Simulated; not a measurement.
Crystal: ThMnSi, the input geometry of an electronic-structure calculation (not necessarily at equilibrium); the starting structure was generated, so it need not be a known form of this composition.

```
Th Mn Si
1.0
     4.27279    0.00000    0.00000
    -2.13640    3.70035    0.00000
     0.00000    0.00000    4.60161
Th Mn Si
1 1 1
Direct
  0.00000 0.00000 0.00000
  0.66667 0.33333 0.50000
  0.33333 0.66667 0.50000
```

Question: What does its first Brillouin zone look like, and which path through it is standard?

Answer: It has a primitive hexagonal lattice (hP; extended symbol hP2). The zone is a hexagonal prism in its combinatorial type: 8 faces (6 with 4 edges, 2 with 6 edges), 18 edges, 12 vertices. Path: Γ–M–K–Γ–A–L–H–A | L–M | H–K.

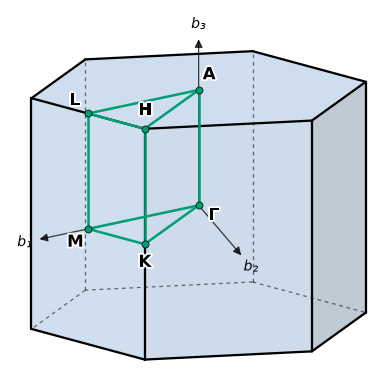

Labels and path follow the convention of Hinuma et al. (2017), as computed by seekpath; the arrows show the directions of the reciprocal primitive vectors b₁, b₂, b₃, in which coordinates are given; lengths include the factor 2π.

```json
{"point": "Γ", "k₁": "0", "k₂": "0", "k₃": "0", "length of k (1/Å)": "0.000"}
{"point": "A", "k₁": "0", "k₂": "0", "k₃": "1/2", "length of k (1/Å)": "0.683"}
{"point": "K", "k₁": "1/3", "k₂": "1/3", "k₃": "0", "length of k (1/Å)": "0.980"}
{"point": "H", "k₁": "1/3", "k₂": "1/3", "k₃": "1/2", "length of k (1/Å)": "1.195"}
{"point": "M", "k₁": "1/2", "k₂": "0", "k₃": "0", "length of k (1/Å)": "0.849"}
{"point": "L", "k₁": "1/2", "k₂": "0", "k₃": "1/2", "length of k (1/Å)": "1.089"}
```

Cost: the PBEsol single point behind this (3 atoms in its input) took 4.5 s of wall time on 4 threads of Arm Neoverse V2, with a peak memory of 0.46 GiB. Launch command: `dft run input.yaml --threads 4 --pin off --max-ram 4096MiB --backend cpu --events-out ev --progress --plain --runs-dir out`. The host was shared with other jobs. The program was a development build.
